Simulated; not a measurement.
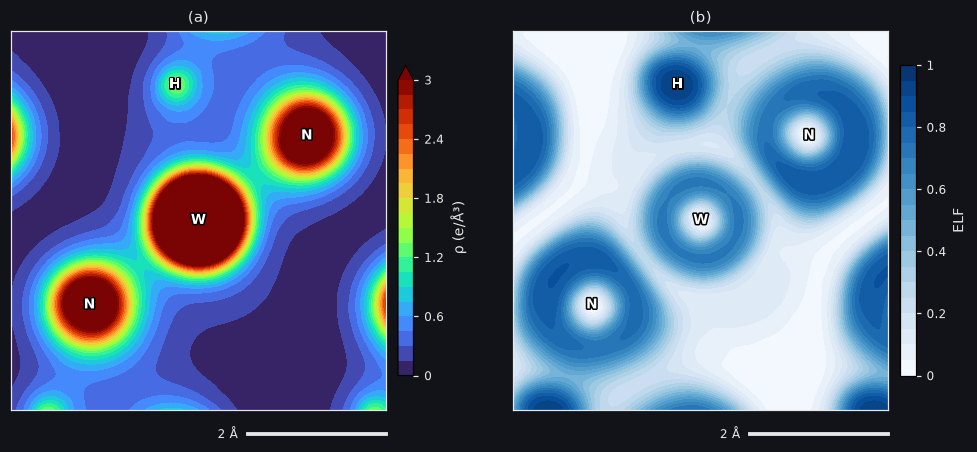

Figure. HW3N6 (distorted or defective cell). (a) valence charge density (pseudo); (b) electron localisation function on the (001) plane of the calculation cell.

Not relaxed (largest force 1.9 eV/Å); computed pressure about 6 GPa in this cell; computed without spin polarisation; PAW files of the earlier set (soft_1).

Method: DFT LDA+D3(BJ), scalar-relativistic, plane waves, PAW.

In a PAW calculation such maps are meaningful between the atoms, not at the nuclei.

```
CELL_PARAMETERS angstrom
0.00000 -1.71455 4.41862
0.00000 -5.14365 0.00000
4.45453 -2.57183 0.00000
ATOMIC_POSITIONS crystal
W 0.00000 0.66667 0.66667
W 0.00000 0.33333 0.33333
W 0.00000 0.00000 0.00000
N 0.76766 0.41078 0.66667
N 0.76766 0.07745 0.33333
N 0.76766 0.74411 0.00000
N 0.23234 0.92255 0.66667
N 0.23234 0.58922 0.33333
N 0.23234 0.25589 0.00000
H 0.76766 0.41078 0.00000
```

Question: Interpret the plot.

Answer: Atoms in the plane: W, N and H. W–N (2.00 Å): the density is about 0.94 e/Å³ at the midpoint; the ELF peaks at about 0.80 in the valence shell of N, 0.6 Å from its nucleus, and drops to about 0.25 between the two atoms. W–H (2.00 Å): ρ is about 0.64 e/Å³ halfway; the ELF climbs to about 0.90 towards the hydrogen. Between the atoms the lowest density in this plane is 0.02 e/Å³. The features right at W lie inside the PAW spheres, where the map follows smoothed inner orbitals and isn't to be read closely.

The LDA+D3(BJ) single point behind this (10 atoms in its input) took 49 s of wall time on 4 threads of Arm Neoverse N1, with a peak memory of 0.75 GiB. Command: `dft run input.yaml --threads 4 --pin off --max-ram 8192MiB --backend cpu --events-out ev --progress --plain --runs-dir out`. The host was shared, and the program was a development build.
